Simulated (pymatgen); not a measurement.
# Simulated X-ray powder pattern of SrCu₂As₂

SrCu₂As₂, tetragonal, space group I4/mmm (No. 139), a = 4.186 Å and c = 10.822 Å (computed by DFT). What is shown is a simulation from the crystal structure: X-rays of 0.1173 Å, from 0° to 5°, kinematic theory, the atoms at rest. Lines under 0.5 % of the strongest are left out.

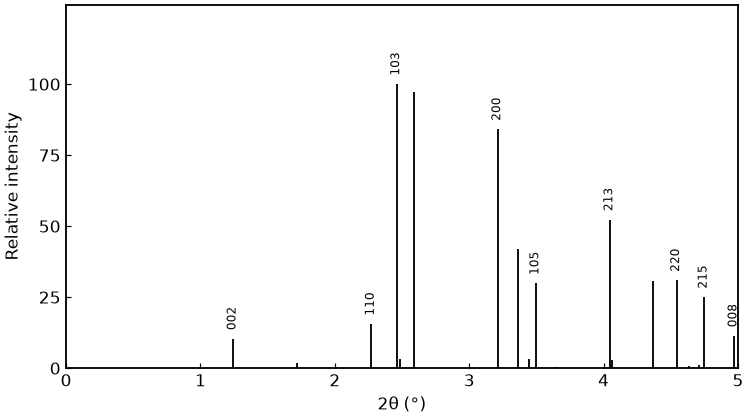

The strongest line is (103) at 2θ = 2.46°, which by Bragg's law belongs to a spacing of 2.732 Å. The next strongest, (112) at 2.59°, reaches 97 % of it. For every line h + k + l is even: the cell is body-centred, and the other reflections cancel. Towards low angles the pattern ends with (002) at 1.24°, from planes 5.411 Å apart.

The nine strongest lines:

| 2θ (°) | d (Å) | hkl | planes | relative intensity |
| --- | --- | --- | --- | --- |
| 2.46 | 2.732 | 103 | 8 | 100 |
| 2.59 | 2.597 | 112 | 8 | 97 |
| 3.21 | 2.093 | 200 | 4 | 84 |
| 3.37 | 1.997 | 114 | 8 | 42 |
| 3.50 | 1.923 | 105 | 8 | 30 |
| 4.05 | 1.661 | 213 | 16 | 52 |
| 4.37 | 1.540 | 116 | 8 | 31 |
| 4.54 | 1.480 | 220 | 4 | 31 |
| 4.75 | 1.416 | 215 | 16 | 25 |

Run time: 1.5 s on 1 thread of Arm Neoverse V1, shared host (pymatgen, X-ray powder pattern, SrCu2As2).
